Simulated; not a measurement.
# CF₆Si: single points with varied inputs, part 2 of 2

Gaussian basis; the settings change from run to run.

**7. LC-wPBE/def2-TZVP**

This run has charge +1, multiplicity 2, atoms shaken by 0.08 Å, the search for lower states set to light.

The input, in.yaml:

```yaml
crystal:
  periodic: [false, false, false]
  atoms:
    - {symbol: F, position_ang: [-1.988167, -0.191125, 0.406848]}
    - {symbol: C, position_ang: [-0.707197, -0.291156, 0.553528]}
    - {symbol: F, position_ang: [-0.460752, -1.364028, 1.232074]}
    - {symbol: F, position_ang: [-0.399644, 0.454037, 1.899521]}
    - {symbol: Si, position_ang: [0.659062, 0.155488, -0.655036]}
    - {symbol: F, position_ang: [0.540081, 1.679580, -1.189656]}
    - {symbol: F, position_ang: [2.095426, 0.034058, -0.029394]}
    - {symbol: F, position_ang: [0.368460, -0.637384, -1.832535]}
basis:
  gaussian: {orbitals: def2-TZVP}
total_charge: 1
magnetization: {spin_polarized: true, initial_magnetization: 1}
hamiltonian: {xc: {name: LC-wPBE}}
scf: {lower_state_search: light}
output: {forces: true}
```

On the command line:

```console
dft run in.yaml --threads 4 --pin off --events-out ev --progress --plain --max-ram 11315MiB
```

Standard output (excerpt; [...] marks lines left out):

```text
Functional definition: LC-wPBE
  name "LC-wPBE"
  cite "Vydrov & Scuseria, J. Chem. Phys. 125, 234109 (2006) doi:10.1063/1.2409292"
  cite "Heyd & Scuseria, J. Chem. Phys. 120, 7274 (2004) doi:10.1063/1.1668634"
  cite "Ernzerhof & Perdew, J. Chem. Phys. 109, 3313 (1998) doi:10.1063/1.476928"
  cite "Perdew, Burke & Ernzerhof, Phys. Rev. Lett. 77, 3865 (1996) doi:10.1103/PhysRevLett.77.3865"
  parent pbe
[...]
1368 factors; their error is unknown
372 factors; integrals over basis functions are off by at most 1.2e-5 eV
[...]
mean field -25202.01420936 eV, -926.1569396550 hartree, gradient 1.3e-5 eV, S^2 0.756196; 4 other end points of the search recorded, 0 dependent functions left out
[...]
reference -25202.01420936 eV, -926.1569396552 hartree; 37, 36 occupied and 217, 218 virtual orbitals, 1368 factors
Total energy: -25202.01420936 eV, -926.1569396552 hartree
Atom 0 at    -1.988167    -0.191125     0.406848 Å, force     1.689383     0.486531    -0.607534 eV/Å
Atom 1 at    -0.707197    -0.291156     0.553528 Å, force    -3.245240    -0.218965     0.771248 eV/Å
Atom 2 at    -0.460752    -1.364028     1.232074 Å, force     0.633819    -1.292331     0.727291 eV/Å
Atom 3 at    -0.399644     0.454037     1.899521 Å, force     0.202209     0.560075     0.698817 eV/Å
Atom 4 at     0.659062     0.155488    -0.655036 Å, force     3.668216     6.892403     0.830314 eV/Å
Atom 5 at     0.540081     1.679580    -1.189656 Å, force    -0.375167    -1.823283     1.578448 eV/Å
Atom 6 at     2.095426     0.034058    -0.029394 Å, force    -1.338435    -0.515048     0.247349 eV/Å
Atom 7 at     0.368460    -0.637384    -1.832535 Å, force    -1.234785    -4.089382    -4.245933 eV/Å
Dipole moment:    -0.472523    -0.330283     0.635849 e Å
```

Run time: 6.5 s. Hardware: 4 threads of AMD EPYC 9R45, shared host; peak memory 1 GiB.

Largest force 7.852 eV/Å, ⟨S²⟩ 0.756.

**8. r2SCANh/6-31++G****

Options: a grid of angular degree 23.

The input, in.yaml:

```yaml
crystal:
  periodic: [false, false, false]
  atoms:
    - {symbol: F, position_ang: [-1.881745, -0.051592, 0.283420]}
    - {symbol: C, position_ang: [-0.617956, -0.211836, 0.698352]}
    - {symbol: F, position_ang: [-0.485510, -1.478135, 1.115444]}
    - {symbol: F, position_ang: [-0.435176, 0.585800, 1.759204]}
    - {symbol: Si, position_ang: [0.626291, 0.192765, -0.695895]}
    - {symbol: F, position_ang: [0.428316, 1.677901, -1.149117]}
    - {symbol: F, position_ang: [2.083710, -0.005529, -0.160309]}
    - {symbol: F, position_ang: [0.374170, -0.766473, -1.906899]}
basis:
  gaussian: {orbitals: "6-31++G**", final_grid: {core_spheres: 8, valence_spheres: 7, degree: 23}}
hamiltonian: {xc: {name: r2SCANh}}
output: {forces: true}
```

The command is unchanged.

Standard output (excerpt; [...] marks lines left out):

```text
Functional definition: r2SCANh
  name "r2SCANh"
  cite "Bursch, Neugebauer, Ehlert & Grimme, J. Chem. Phys. 156, 134105 (2022) doi:10.1063/5.0086040"
  cite "Furness, Kaplan, Ning, Perdew & Sun, J. Phys. Chem. Lett. 11, 8208 (2020) doi:10.1021/acs.jpclett.0c02405"
  cite "Furness, Kaplan, Ning, Perdew & Sun, J. Phys. Chem. Lett. 11, 9248 (2020) doi:10.1021/acs.jpclett.0c03077"
  parent r2scan
[...]
1335 factors; their error is unknown
[...]
mean field -25212.37928770 eV, -926.5378492587 hartree, gradient 2.4e-5 eV, S^2 0.000000; 0 other end points of the search recorded, 0 dependent functions left out
[...]
reference -25212.37930414 eV, -926.5378498627 hartree; 37, 37 occupied and 119, 119 virtual orbitals, 1335 factors
Total energy: -25212.37930414 eV, -926.5378498627 hartree
Atom 0 at    -1.881745    -0.051592     0.283420 Å, force    -0.464379     0.055626    -0.136966 eV/Å
Atom 1 at    -0.617956    -0.211836     0.698352 Å, force     0.385673     0.121758    -0.430398 eV/Å
Atom 2 at    -0.485510    -1.478135     1.115444 Å, force     0.043652    -0.454104     0.153978 eV/Å
Atom 3 at    -0.435176     0.585800     1.759204 Å, force     0.053854     0.284155     0.391647 eV/Å
Atom 4 at     0.626291     0.192765    -0.695895 Å, force    -0.470578    -0.146419     0.524768 eV/Å
Atom 5 at     0.428316     1.677901    -1.149117 Å, force    -0.114213     0.733264    -0.207423 eV/Å
Atom 6 at     2.083710    -0.005529    -0.160309 Å, force     0.710256    -0.107235     0.288610 eV/Å
Atom 7 at     0.374170    -0.766473    -1.906899 Å, force    -0.144265    -0.487046    -0.584217 eV/Å
Dipole moment:     0.075276     0.024519    -0.084446 e Å
```

It took 0.95 s on 4 threads of AMD EPYC 9R45, shared host; peak memory 0.46 GiB.

Largest force 0.774 eV/Å, dipole 0.56 D.

**9. B97/cc-pCVTZ**

Set apart from the defaults: density fitting with def2-universal-jkfit, a point charge of 1.00 e beside it.

in.yaml: that of step 8 with these lines changed.

```diff
@@ -12,4 +12,3 @@
 basis:
-  gaussian: {orbitals: "6-31++G**", final_grid: {core_spheres: 8, valence_spheres: 7, degree: 23}}
-hamiltonian: {xc: {name: r2SCANh}}
-output: {forces: true}
+  gaussian: {orbitals: cc-pCVTZ, fitting: {mean_field: def2-universal-jkfit}, point_charges: [{charge: 1.00, position_ang: [6.497, -0.129, 0.832]}]}
+hamiltonian: {xc: {name: B97}}
```

Launched as before.

Standard output (excerpt; [...] marks lines left out):

```text
Functional definition: B97
  name "B97"
  cite "Becke, J. Chem. Phys. 107, 8554 (1997) doi:10.1063/1.475007"
[...]
      + integral(e_c_pw_opposite_spin*poly(b97_u_opposite, cos0, cos1, cos2))
665 factors; integrals over basis functions are off by at most 2.0e1 eV
[...]
mean field -25221.82249018 eV, -926.8848805487 hartree, gradient 4.7e-5 eV, S^2 0.000000; 0 other end points of the search recorded, 0 dependent functions left out
reference -25221.82250726 eV, -926.8848811764 hartree; 37, 37 occupied and 323, 323 virtual orbitals, 665 factors
Total energy: -25221.82250726 eV, -926.8848811764 hartree
```

It took 2 s on 4 threads of AMD EPYC 9R45, shared host; peak memory 0.66 GiB.

**10. PBE0/cc-pCVTZ**

Set apart from the defaults: multiplicity 3, high accuracy, the search for lower states set to off.

in.yaml: that of step 9 with these lines changed.

```diff
@@ -12,3 +12,7 @@
 basis:
-  gaussian: {orbitals: cc-pCVTZ, fitting: {mean_field: def2-universal-jkfit}, point_charges: [{charge: 1.00, position_ang: [6.497, -0.129, 0.832]}]}
-hamiltonian: {xc: {name: B97}}
+  gaussian: {orbitals: cc-pCVTZ}
+magnetization: {spin_polarized: true, initial_magnetization: 2}
+hamiltonian: {xc: {name: PBE0}}
+accuracy: high
+scf: {lower_state_search: off}
+output: {forces: true}
```

Launched as before.

Standard output (excerpt; [...] marks lines left out):

```text
Functional definition: PBE0
  name "PBE0"
  cite "Adamo & Barone, J. Chem. Phys. 110, 6158 (1999) doi:10.1063/1.478522"
  cite "Perdew, Burke & Ernzerhof, Phys. Rev. Lett. 77, 3865 (1996) doi:10.1103/PhysRevLett.77.3865"
  parent pbe
[...]
5468 factors; integrals over basis functions are off by at most 1.3e-8 eV
[...]
mean field -25200.23651056 eV, -926.0916104292 hartree, gradient 2.7e-8 eV, S^2 2.003635; 0 other end points of the search recorded, 0 dependent functions left out
[...]
reference -25200.23651336 eV, -926.0916105323 hartree; 38, 36 occupied and 322, 324 virtual orbitals, 5468 factors
Total energy: -25200.23651336 eV, -926.0916105323 hartree
Atom 0 at    -1.881745    -0.051592     0.283420 Å, force    -1.935977     1.198701     0.064672 eV/Å
Atom 1 at    -0.617956    -0.211836     0.698352 Å, force     0.543331    -2.775260     0.642182 eV/Å
Atom 2 at    -0.485510    -1.478135     1.115444 Å, force     0.737558     0.343305    -0.863569 eV/Å
Atom 3 at    -0.435176     0.585800     1.759204 Å, force    -0.733181     1.728697     1.304470 eV/Å
Atom 4 at     0.626291     0.192765    -0.695895 Å, force    -0.243839     0.484143     0.017883 eV/Å
Atom 5 at     0.428316     1.677901    -1.149117 Å, force    -0.201587     0.337225     0.053201 eV/Å
Atom 6 at     2.083710    -0.005529    -0.160309 Å, force     0.994492    -0.622513    -0.529809 eV/Å
Atom 7 at     0.374170    -0.766473    -1.906899 Å, force     0.839202    -0.694298    -0.689032 eV/Å
Dipole moment:    -0.131804    -0.078236     0.163672 e Å
Checks for a lower state left out: stability, starts, cluster_reference, orbital_swaps, neighbouring_geometries, increment
```

It took 31 s on 4 threads of AMD EPYC 9R45, shared host; peak memory 3.9 GiB.

Largest force 2.900 eV/Å, dipole 1.08 D, ⟨S²⟩ 2.004.

**11. All runs side by side**

```tsv
level	charge	multiplicity	geometry	functions	energy (eV)	time
PBEsol/cc-pVDZ	1	2	shaken	116	-25108.967	5.5 s
BLYP/def2-mTZVPP	0	1	relaxed	190	-25256.032	1.2 s
CCSD/6-31++G**	1	2	shaken	156	-25153.464	42 s
B2GP-PLYP/def2-SVPD	0	1	relaxed	182	-25185.657	4 s
wPBEh/aug-cc-pVDZ	0	1	relaxed	188	-25204.914	1.6 s
LC-wPBE/def2-TZVP	1	2	shaken	254	-25202.014	6.5 s
r2SCANh/6-31++G**	0	1	relaxed	156	-25212.379	0.95 s
B97/cc-pCVTZ	0	1	relaxed, point charge	360	-25221.823	2 s
PBE0/cc-pCVTZ	0	3	relaxed	360	-25200.237	31 s
```

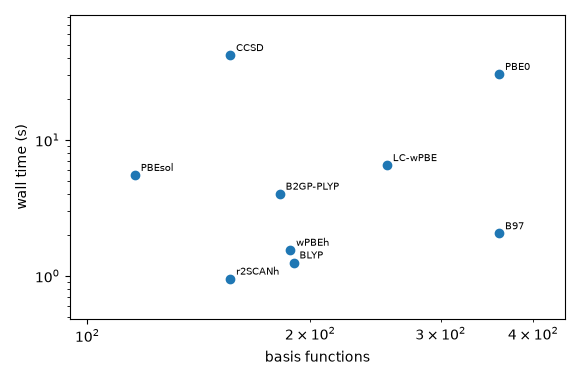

Wall time against the number of basis functions (shared host).

**12. Summary of results**

This closing draws on all 2 parts.

| quantity | value |
| --- | --- |
| runs | 9 |
| quickest | r2SCANh/6-31++G**, 0.95 s |
| slowest | CCSD/6-31++G**, 42 s |
| spread of total energies, same state and geometry | 70.4 eV |
| dipole, same state and geometry | 0.45 to 0.58 D |

In words: Run time spans a factor of 44, from r2SCANh/6-31++G** to CCSD/6-31++G**. The jobs differ in tasks and options as well as level. Total energies at one charge and spin differ by 70 eV between levels, so only differences within one level mean anything. Some of these runs are scalar-relativistic and others not, which shifts the totals of all-electron atoms past neon by eV; core potentials, where a basis has them, take the core out of the total altogether. At the PBE0-D4/def2-TZVP geometry and in the same state, runs without warnings or point charges leave forces up to 1.51 eV/Å (BLYP/def2-mTZVPP). At that geometry and state the dipole changes by 29 % between the lowest and highest value.
